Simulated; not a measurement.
# Atomic motion in the optical modes of CaC₂

CaC₂, orthorhombic, space group Immm (No. 71), with a = 3.731 Å, b = 4.846 Å and c = 5.261 Å. Drawn are three of the zone-centre modes. The arrows give direction and relative size of each atom's displacement. Modes computed with PBEsol by linear response (a plane-wave cutoff of 420 eV and 8 × 8 × 8 k-points).

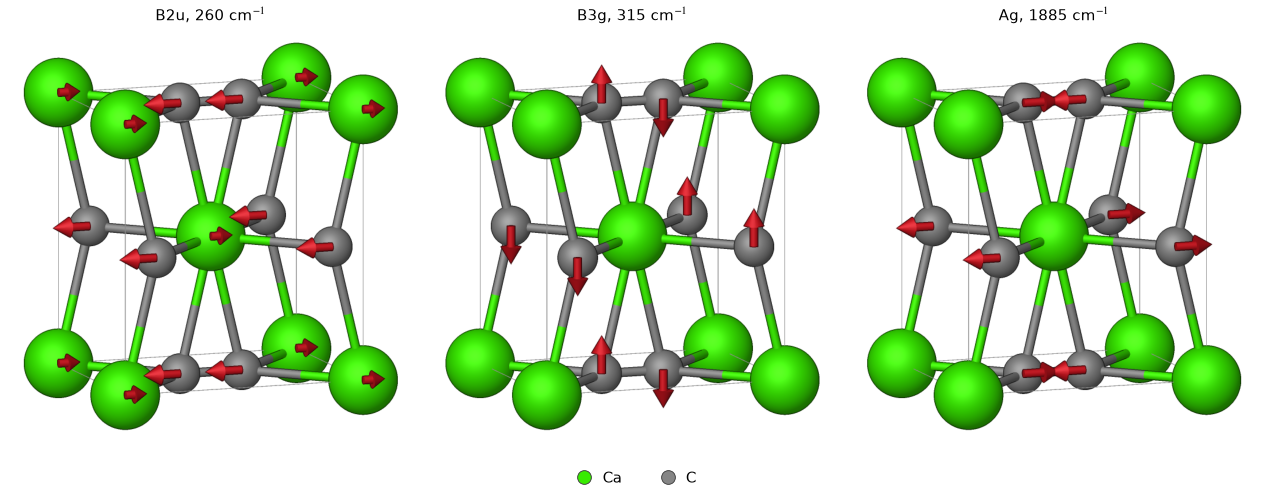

The B2u mode at 260 cm⁻¹: C has 63 % of the kinetic energy. It absorbs infrared light. The B3g mode at 315 cm⁻¹: the Ca atom stays at rest and the C atoms move. It absorbs no infrared light. The Ag mode at 1885 cm⁻¹: the Ca atom stays at rest and the C atoms move. It absorbs no infrared light. The electric field that a polar vibration sets up near the zone centre splits off a longitudinal mode at a higher frequency, which isn't drawn here.

The structure is taken as given: this run doesn't tell whether it is the form that the compound takes at room conditions.

Run time: 48 s on 4 threads of Arm Neoverse V1, shared host (DFPT phonons, PBEsol, CaC2, 3 atoms, k-mesh 8×8×8, cutoff 420 eV).
